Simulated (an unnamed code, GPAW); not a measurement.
**Accuracy in the optics of TiAg2P2 (model structure)**

How far do the settings move the optical read-outs of TiAg2P2 (model structure)? The structure is a model built here, which may or may not match a known phase. It was built so: All Cu replaced by Ag and Zr replaced by Ti in the P-3m1 structure of ZrCu2P2. The cell is first relaxed with the unnamed code.

Calculated with GPAW 26.7.0; DFT, LDA, plane-wave PAW (GPAW data sets), scalar-relativistic, RPA, optical limit.

## Step 1: Starting point

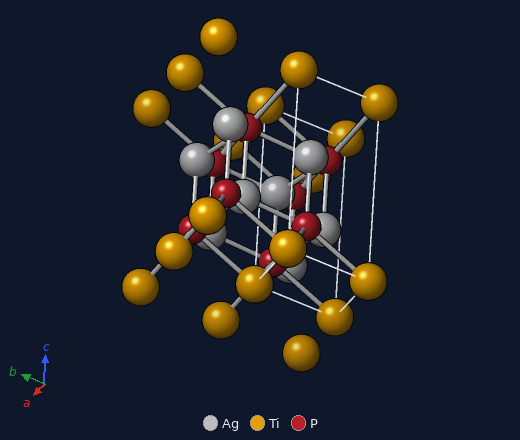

Start, viewed from a free direction; silver light grey, titanium orange, phosphorus red. 2×2×1 cells are drawn. Bonds to atoms that aren't drawn are left out. Some periodic images of atoms are drawn too.

## Step 2: Relaxation

Spectra hang on bond lengths, so the cell is first brought to its minimum.

This step: DFT, LDA, plane-wave PAW, default files, scalar-relativistic, relaxation (unnamed code).

The input, input.yaml:

```yaml
crystal:
  lattice:
    - [3.85472181, 0.0, 0.0]
    - [-1.92736091, 3.33828702, 0.0]
    - [0.0, 0.0, 6.24587046]
  atoms:
    - { symbol: Ag, position: [0.33333333, 0.66666667, 0.63888812] }
    - { symbol: Ag, position: [0.66666667, 0.33333333, 0.36111188] }
    - { symbol: Ti, position: [0.0, 0.0, 0.0] }
    - { symbol: P, position: [0.33333333, 0.66666667, 0.25217355] }
    - { symbol: P, position: [0.66666667, 0.33333333, 0.74782645] }
kpoints:
  mp_grid: { grid: [7, 7, 4] }
scf:
  occupations: { method: fermi_dirac, width: 0.05 }
hamiltonian:
  xc: lda
output:
  forces: true
  stress: true
relax:
  f_tol: 0.02
  max_steps: 50
  cell: {}
```

Started as:

```sh
$ dft run input.yaml --threads 1 --pin off --max-ram 4096MiB --backend cpu --events-out ev --progress --plain --runs-dir out
```

Numbers of over 12 decimals in the logs are rounded to 6 here.

The log of the run:

```text
Engine: dft, aarch64-unknown-linux-gnu
Pseudopotentials: kind: paw
Pseudopotential: Ag, paw, valence charge 19, recommended cutoff 420 eV (normal), Ag.paw
Pseudopotential: Ti, paw, valence charge 12, recommended cutoff 420 eV (normal), Ti.paw
Pseudopotential: P, paw, valence charge 5, recommended cutoff 420 eV (normal), P.paw
Functional definition: SPW92
  exchange = slater_x
[...]
cell:  # Å, volume = 81.0208 Å³
    - [3.798830, 2.8448948211977766e-9, 5.016182854008773e-18]
    - [-1.899415, 3.289884, -5.016182854008782e-18]
    - [8.127805281422561e-18, -4.6925905590344536e-18, 6.482850]
  atoms:
    - { symbol: Ag, position: [0.333333, 0.666667, 0.631697] }
    - { symbol: Ag, position: [0.666667, 0.333333, 0.368303] }
    - { symbol: Ti, position: [0, 0, 0] }
    - { symbol: P, position: [0.333333, 0.666667, 0.199901] }
    - { symbol: P, position: [0.666667, 0.333333, 0.800099] }
[key lines of the parts left out:]
SCF converged after 6 iterations
Free energy (F): -18819.974280 eV
Fermi energy:    14.191926 eV
P = ⅓ Tr σ = 0.0085 GPa (0.085 kbar)
```

It took 33 s on 1 thread of Arm Neoverse V1, shared host; peak memory 0.38 GiB.

Relaxation path:

| step | energy less that of the first step (eV) | largest force component (eV/Å) | pressure (GPa) | volume (Å³) |
| --- | --- | --- | --- | --- |
| 1 | 0.0000 | 3.1999 | 6.43 | 80.37 |
| 2 | -0.7286 | 0.8978 | 4.67 | 78.57 |
| 3 | -0.8848 | 0.3161 | 1.95 | 79.76 |
| 4 | -0.9433 | 0.2280 | 0.09 | 80.89 |
| 5 | -0.9535 | 0.0437 | -0.72 | 81.44 |
| 6 | -0.9554 | 0.0140 | 0.21 | 80.89 |
| 7 | -0.9555 | 0.0013 | 0.00 | 81.02 |
| 8* | -0.9559 | 0.0013 | 0.01 | 81.02 |

Relaxation steps marked * repeat the geometry before them on a plane-wave basis chosen anew for their cell, so energy and pressure can jump there.

Forces are held to the 12 operations that the run works with; a distortion that breaks them can't arise in this run.

| conventional cell, symmetrised | before | after | change |
| --- | --- | --- | --- |
| a (Å) | 3.855 | 3.799 | -1.4 % |
| b (Å) | 3.855 | 3.799 | -1.4 % |
| c (Å) | 6.246 | 6.483 | +3.8 % |
| volume (Å³/atom) | 16.07 | 16.20 | +0.8 % |

The atoms that moved most (Å, as changes of fractional coordinates times the final cell):

| atom | dx | dy | dz | length |
| --- | --- | --- | --- | --- |
| P5 | 0.000 | 0.000 | 0.339 | 0.339 |
| P4 | 0.000 | 0.000 | -0.339 | 0.339 |
| Ag2 | 0.000 | 0.000 | 0.047 | 0.047 |
| Ag1 | 0.000 | 0.000 | -0.047 | 0.047 |

Final coordinates:

```cif
data_structure
_symmetry_space_group_name_H-M 'P 1'
_symmetry_Int_Tables_number 1
_cell_length_a 3.7988
_cell_length_b 3.7988
_cell_length_c 6.4828
_cell_angle_alpha 90.000
_cell_angle_beta 90.000
_cell_angle_gamma 120.000
_cell_volume 81.02
loop_
_atom_site_label
_atom_site_type_symbol
_atom_site_fract_x
_atom_site_fract_y
_atom_site_fract_z
_atom_site_occupancy
Ag1 Ag 0.33333 0.66667 0.63170 1
Ag2 Ag 0.66667 0.33333 0.36830 1
Ti3 Ti 0.00000 0.00000 0.00000 1
P4 P 0.33333 0.66667 0.19990 1
P5 P 0.66667 0.33333 0.80010 1
```

The relaxation ends with a largest force component of 0.0013 eV/Å and a pressure of 0.01 GPa.

## Step 3: Ground state

The self-consistent density comes first; it also tells whether there is a gap, which decides the occupations and the need for a Drude term.

This step: DFT, LDA, plane-wave PAW (GPAW data sets), scalar-relativistic, ground state (GPAW 26.7.0).

The input, gs.py:

```python
from ase import Atoms
from ase.dft.bandgap import bandgap
from gpaw import GPAW, PW, FermiDirac

atoms = Atoms(['Ag', 'Ag', 'Ti', 'P', 'P'],
              cell=[[3.79883028, 0.00000000, 0.00000000],
                    [-1.89941514, 3.28988353, 0.00000000],
                    [0.00000000, 0.00000000, 6.48284997]],
              scaled_positions=[[0.33333333, 0.66666667, 0.63169697],
                                [0.66666667, 0.33333333, 0.36830303],
                                [1.00000000, 1.00000000, 0.00000000],
                                [0.33333333, 0.66666667, 0.19990100],
                                [0.66666667, 0.33333333, 0.80009900]],
              pbc=[True, True, True])
atoms.calc = GPAW(mode=PW(500), xc='LDA', kpts={'size': (7, 7, 4), 'gamma': True},
                  occupations=FermiDirac(0.05), maxiter=150, txt='gs.txt')
print('energy (eV)', atoms.get_potential_energy())
print('Fermi level (eV)', atoms.calc.get_fermi_level())
print('valence electrons', atoms.calc.get_number_of_electrons())
print('gap (eV)', bandgap(atoms.calc, output=None)[0])
print('direct gap (eV)', bandgap(atoms.calc, direct=True, output=None)[0])
atoms.calc.write('gs.gpw')
```

Started as:

```sh
$ OMP_NUM_THREADS=1 python gs.py
```

The log of the run:

```text
__  _  _
 | _ |_)|_||  |
 |__||  | ||/\| - 26.7.0

Versions:
  Python: 3.12.14
  ASE:    3.29.0
  Numpy:  2.5.5
  Scipy:  1.18.1
  Libxc:  7.0.0

Input parameters:
  mode=PW(ecut=500.0),
  kpts=MonkhorstPack(size=(7, 7, 4), gamma=True),
  maxiter=150,
  occupations=Occupations(name='fermi-dirac', width=0.05, fixmagmom=False),
  xc=XC(name='LDA')

Diagonalizing LCAO Hamiltonian
Converting LCAO to pw mode

            P
[...]
| band index |      eig [eV] | occ [0-2] |
|          0 |       -48.322 |     2.000 |
|        ... |               |           |
|         21 |         4.363 |     2.000 |
|         22 |         4.528 |     2.000 |
[...]
|         36 |        14.992 |     0.000 |
|         37 |        15.288 |     0.000 |

No gap
No difference between direct/indirect transitions

--- standard output ---
energy (eV) -28.738707
Fermi level (eV) 8.871046
valence electrons 56.0
gap (eV) 0.0
direct gap (eV) 0.0
[key lines of the parts left out:]
Converged in 10 steps
Free energy:     -28.745346
dipole moment: (18.194681, -10.504699, -20.699940)  # |e|*Ang
```

This step gave:

```
energy       : -28.74 eV
Fermi energy : 8.871 eV
electrons    : 56
```

There are states at the Fermi level within the smearing, so the occupations stay smeared and the carriers get a Drude term.

## Step 4: Bands for the response

The response needs many more empty bands than the density does.

This step: DFT, LDA, plane-wave PAW (GPAW data sets), scalar-relativistic, bands at fixed density (GPAW 26.7.0).

The input, nscf.py:

```python
from ase.dft.bandgap import bandgap
from gpaw import GPAW, FermiDirac

calc = GPAW('gs.gpw').fixed_density(kpts={'size': (10, 10, 6), 'gamma': True}, nbands=62, convergence={'bands': 56},
                                    occupations=FermiDirac(0.05), txt='nscf.txt')
print('gap (eV)', bandgap(calc, output=None)[0])
print('direct gap (eV)', bandgap(calc, direct=True, output=None)[0])
print('top band over the Fermi level (eV)', min(calc.get_eigenvalues(kpt=k)[55] for k in range(len(calc.get_ibz_k_points()))) - calc.get_fermi_level())
calc.write('full.gpw', mode='all')
```

Started as:

```sh
$ OMP_NUM_THREADS=1 python nscf.py
```

The log of the run:

```text
Diagonalizing LCAO Hamiltonian
Converting LCAO to pw mode
convergence criteria:
- Maximum integral of absolute [eigenst]ate change: 4e-08 eV^2 / valence electron
maximum number of iterations: 150

SCF iterations
|iter     |      energy | eigst |  dens |
|iter:   1||             | +2.39 |       |
|iter:   2||             | +1.34 |       |
|iter:   3||             | -0.09 |       |
[...]
|iter:   9||             | -5.96 |       |
|iter:  10||             | -6.81 |       |
|iter:  11||             | -7.55c|       |
SCF steps: 11
  __  _  _
 | _ |_)|_||  |
 |__||  | ||/\| - 26.7.0

Versions:
  Python: 3.12.14
  ASE:    3.29.0
  Numpy:  2.5.5
  Scipy:  1.18.1
  Libxc:  7.0.0

Input parameters:
  mode=PW(ecut=500.0),
  convergence={'bands': 56},
  gpts=array([20, 20, 35]),
  kpts=MonkhorstPack(size=(10, 10, 6), gamma=True),
  maxiter=150,
  nbands=62,
  occupations=Occupations(name='fermi-dirac', width=0.05, fixmagmom=False),
  parallel={},
  xc=XC(name='LDA')

--- standard output ---
gap (eV) 0.0
direct gap (eV) 0.0
top band over the Fermi level (eV) 19.059353
```

## Step 5: Dielectric function, RPA

Transitions between filled and empty bands, summed over the zone, give the optical response, so mesh, band count and broadening shape it.

The induced potential is part of this response.

This step: DFT, LDA, plane-wave PAW (GPAW data sets), scalar-relativistic, RPA, optical limit (GPAW 26.7.0).

The input, df.py:

```python
from gpaw.response.df import DielectricFunction

df = DielectricFunction('full.gpw', frequencies={'type': 'nonlinear', 'domega0': 0.03, 'omega2': 8},
                        ecut=50,
                        eta=0.2,
                        nbands=56,
                        rate=0.03,
                        txt='df.txt')
for direction in ['x', 'z']:
    df.get_dielectric_function(xc='RPA', direction=direction, filename=f'df_{direction}.csv')
```

Started as:

```sh
$ OMP_NUM_THREADS=1 python df.py
```

The log of the run:

```text
Using integrator: PointIntegrator
NonLinearFrequencyDescriptor(from 0.000 to 79.533 eV, 519 points)
Nonperiodic BCs:  [False False False]
Using integrator: PointIntegrator
NonLinearFrequencyDescriptor(from 0.000 to 79.533 eV, 519 points)
Nonperiodic BCs:  [False False False]
Using integrator: PointIntegrator

Calculating chi0 body with:
    Ground state adapter containing:
    Number of spins: 1
    Number of kpoints: 600
    Number of irreducible kpoints: 172
    Number of completely occupied states: 25
    Number of partially occupied states: 31

[...]
Integral kind: spectral function wings

Calculating drude chi0 with:
    Number of frequency points:519
    Plasma frequency decay rate: 0.03 eV

    Ground state adapter containing:
    Number of spins: 1
    Number of kpoints: 600
    Number of irreducible kpoints: 172
    Number of completely occupied states: 25
    Number of partially occupied states: 31

Symmetries of q_c:
    Direct symmetries (Uq -> q): 4
    Indirect symmetries (TUq -> q): 0
In total 4 allowed symmetries.

172 groups of equivalent kpoints. 71.333333% reduction.

Integral kind: intraband
Plasma frequency:
[[1.23-0.j 0.  +0.j 0.  +0.j]
 [0.  +0.j 1.23+0.j 0.01+0.j]
 [0.  +0.j 0.01+0.j 1.71+0.j]]
```

The Im ε has structure finer than the step of the table below, so its rows give means over 1 eV, whole bins alone (the curve runs from 0.305 to 19.0 eV). Peaks (eV: height): E ∥ x 0.8: 35.0; E ∥ z 0.5: 34.2, 3.4: 17.7.

Sum at mesh points, not converged in k. Im ε against photon energy; means over each step:

| photon energy (eV) | E ∥ x | E ∥ z |
| --- | --- | --- |
| 1 | 29.6 | 21.3 |
| 2 | 22.4 | 13.2 |
| 3 | 15.1 | 15.0 |
| 4 | 7.39 | 13.7 |
| 5 | 6.27 | 8.71 |
| 6 | 5.89 | 5.84 |
| 7 | 6.06 | 4.36 |
| 8 | 5.16 | 3.77 |
| 9 | 3.32 | 2.85 |
| 10 | 2.47 | 2.35 |
| 11 | 1.96 | 1.95 |
| 12 | 1.61 | 1.78 |
| 13 | 1.40 | 1.58 |
| 14 | 1.17 | 1.20 |
| 15 | 0.958 | 0.983 |
| 16 | 0.807 | 0.867 |
| 17 | 0.693 | 0.748 |
| 18 | 0.576 | 0.638 |

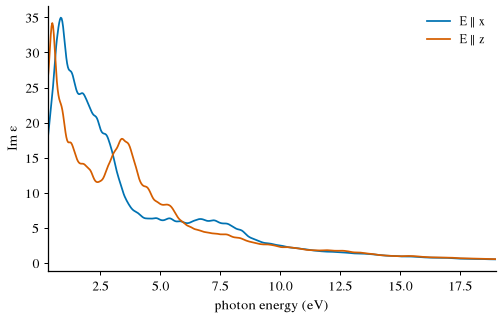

Im ε against photon energy.

## Step 6: Fewer bands

Transitions reach only as high as the empty bands summed, and the bands left out also lower the static response.

Edit df.py of step 5 so:

```diff
@@ -5,6 +5,6 @@
                         eta=0.2,
-                        nbands=56,
+                        nbands=37,
                         rate=0.03,
                         txt='df.txt')
-for direction in ['x', 'z']:
+for direction in ['x']:
     df.get_dielectric_function(xc='RPA', direction=direction, filename=f'df_{direction}.csv')
```

Started as:

```sh
$ OMP_NUM_THREADS=1 python df.py
```

The log of the run:

```text
Using integrator: PointIntegrator
NonLinearFrequencyDescriptor(from 0.000 to 65.392 eV, 498 points)
Nonperiodic BCs:  [False False False]
Using integrator: PointIntegrator
NonLinearFrequencyDescriptor(from 0.000 to 65.392 eV, 498 points)
Nonperiodic BCs:  [False False False]
Using integrator: PointIntegrator

Calculating chi0 body with:
    Ground state adapter containing:
    Number of spins: 1
    Number of kpoints: 600
    Number of irreducible kpoints: 172
    Number of completely occupied states: 25
    Number of partially occupied states: 31

[...]
Integral kind: spectral function wings

Calculating drude chi0 with:
    Number of frequency points:498
    Plasma frequency decay rate: 0.03 eV

    Ground state adapter containing:
    Number of spins: 1
    Number of kpoints: 600
    Number of irreducible kpoints: 172
    Number of completely occupied states: 25
    Number of partially occupied states: 31

Symmetries of q_c:
    Direct symmetries (Uq -> q): 4
    Indirect symmetries (TUq -> q): 0
In total 4 allowed symmetries.

172 groups of equivalent kpoints. 71.333333% reduction.

Integral kind: intraband
Plasma frequency:
[[1.23-0.j 0.  +0.j 0.  +0.j]
 [0.  +0.j 1.23+0.j 0.01+0.j]
 [0.  +0.j 0.01+0.j 1.71+0.j]]
```

The runs together. The Im ε by photon energy; read off at these points:

| photon energy (eV) | base run | fewer bands |
| --- | --- | --- |
| 0.8 | 34.5 | 34.5 |
| 1.0 | 31.8 | 31.7 |
| 2.0 | 22.6 | 22.5 |
| 3.0 | 15.7 | 15.7 |
| 4.0 | 7.25 | 7.22 |
| 5.0 | 6.15 | 6.11 |
| 6.0 | 5.75 | 5.71 |
| 7.0 | 5.98 | 5.82 |
| 8.0 | 5.20 | - |
| 9.0 | 3.26 | - |
| 10.0 | 2.48 | - |
| 11.0 | 1.97 | - |
| 12.0 | 1.60 | - |
| 13.0 | 1.37 | - |
| 14.0 | 1.16 | - |
| 15.0 | 0.941 | - |
| 16.0 | 0.794 | - |
| 17.0 | 0.715 | - |
| 18.0 | 0.566 | - |

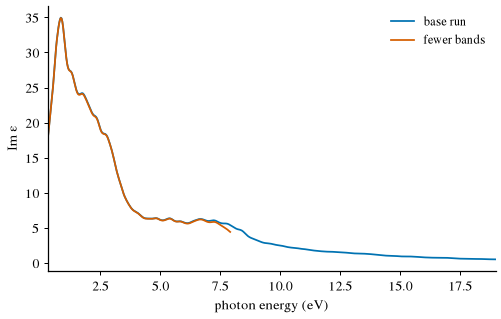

Im ε against photon energy.

The Im ε (base run) has its highest peak at 0.845 eV.

## Step 7: Broadening, 0.02 eV

The broadening is typed; it stands in for lifetimes and for the finite mesh, and it sets peak heights.

Edit df.py of step 6 so:

```diff
@@ -4,4 +4,4 @@
                         ecut=50,
-                        eta=0.2,
-                        nbands=37,
+                        eta=0.02,
+                        nbands=56,
                         rate=0.03,
```

Started as:

```sh
$ OMP_NUM_THREADS=1 python df.py
```

The log of the run:

```text
Using integrator: PointIntegrator
NonLinearFrequencyDescriptor(from 0.000 to 79.533 eV, 519 points)
Nonperiodic BCs:  [False False False]
Using integrator: PointIntegrator
NonLinearFrequencyDescriptor(from 0.000 to 79.533 eV, 519 points)
Nonperiodic BCs:  [False False False]
Using integrator: PointIntegrator

Calculating chi0 body with:
    Ground state adapter containing:
    Number of spins: 1
    Number of kpoints: 600
    Number of irreducible kpoints: 172
    Number of completely occupied states: 25
    Number of partially occupied states: 31

[...]
Integral kind: spectral function wings

Calculating drude chi0 with:
    Number of frequency points:519
    Plasma frequency decay rate: 0.03 eV

    Ground state adapter containing:
    Number of spins: 1
    Number of kpoints: 600
    Number of irreducible kpoints: 172
    Number of completely occupied states: 25
    Number of partially occupied states: 31

Symmetries of q_c:
    Direct symmetries (Uq -> q): 4
    Indirect symmetries (TUq -> q): 0
In total 4 allowed symmetries.

172 groups of equivalent kpoints. 71.333333% reduction.

Integral kind: intraband
Plasma frequency:
[[1.23-0.j 0.  +0.j 0.  +0.j]
 [0.  +0.j 1.23+0.j 0.01+0.j]
 [0.  +0.j 0.01+0.j 1.71+0.j]]
```

The Im ε has structure finer than the step of the table below, so its rows give means over 1 eV, whole bins alone (the curve runs from 0.305 to 19.0 eV). Peaks (eV: height): base run 0.8: 35.0; broadening, 0.02 eV 0.4: 49.4, 0.7: 62.0, 0.9: 65.6, 1.3: 39.1, 1.7: 32.9, 2.4: 30.6, 2.8: 27.2.

The runs together. Im ε against photon energy; means over each step:

| photon energy (eV) | base run | broadening, 0.02 eV |
| --- | --- | --- |
| 1 | 29.6 | 36.7 |
| 2 | 22.4 | 24.2 |
| 3 | 15.1 | 15.8 |
| 4 | 7.39 | 6.69 |
| 5 | 6.27 | 6.29 |
| 6 | 5.89 | 5.72 |
| 7 | 6.06 | 6.38 |
| 8 | 5.16 | 5.45 |
| 9 | 3.32 | 3.11 |
| 10 | 2.47 | 2.41 |
| 11 | 1.96 | 1.91 |
| 12 | 1.61 | 1.56 |
| 13 | 1.40 | 1.38 |
| 14 | 1.17 | 1.14 |
| 15 | 0.958 | 0.936 |
| 16 | 0.807 | 0.780 |
| 17 | 0.693 | 0.678 |
| 18 | 0.576 | 0.558 |

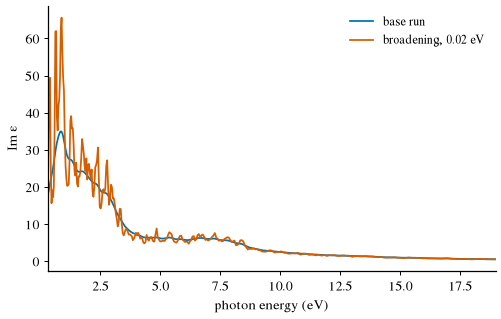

Im ε against photon energy.

## Step 8: Local-field cutoff, 20 eV

The size of the dielectric matrix is changed.

The input, df.py:

```python
from gpaw.response.df import DielectricFunction

df = DielectricFunction('full.gpw', frequencies={'type': 'nonlinear', 'domega0': 0.03, 'omega2': 8},
                        ecut=20,
                        eta=0.2,
                        nbands=56,
                        rate=0.03,
                        txt='df.txt')
for direction in ['z']:
    df.get_dielectric_function(xc='RPA', direction=direction, filename=f'df_{direction}.csv')
```

Started as:

```sh
$ OMP_NUM_THREADS=1 python df.py
```

The log of the run:

```text
Using integrator: PointIntegrator
NonLinearFrequencyDescriptor(from 0.000 to 79.533 eV, 519 points)
Nonperiodic BCs:  [False False False]
Using integrator: PointIntegrator
NonLinearFrequencyDescriptor(from 0.000 to 79.533 eV, 519 points)
Nonperiodic BCs:  [False False False]
Using integrator: PointIntegrator

Calculating chi0 body with:
    Ground state adapter containing:
    Number of spins: 1
    Number of kpoints: 600
    Number of irreducible kpoints: 172
    Number of completely occupied states: 25
    Number of partially occupied states: 31

[...]
Integral kind: spectral function wings

Calculating drude chi0 with:
    Number of frequency points:519
    Plasma frequency decay rate: 0.03 eV

    Ground state adapter containing:
    Number of spins: 1
    Number of kpoints: 600
    Number of irreducible kpoints: 172
    Number of completely occupied states: 25
    Number of partially occupied states: 31

Symmetries of q_c:
    Direct symmetries (Uq -> q): 4
    Indirect symmetries (TUq -> q): 0
In total 4 allowed symmetries.

172 groups of equivalent kpoints. 71.333333% reduction.

Integral kind: intraband
Plasma frequency:
[[1.23-0.j 0.  +0.j 0.  +0.j]
 [0.  +0.j 1.23+0.j 0.01+0.j]
 [0.  +0.j 0.01+0.j 1.71+0.j]]
```

The local-field cutoff is low, so local fields may not be converged.

(Continued in part 2 of 2.)

[Machine, clock and banner lines and Python warnings are left out of the logs.]

[Logs are printed without paths, hosts, clocks, repeated set-up lines and the standing remarks that a program may print on its own settings, such as how far it seeks lower states.]

[Hosts, paths, dates, database ids (printed as entryN), source tags and the programs' standing remarks are cut or masked in the printed files.]
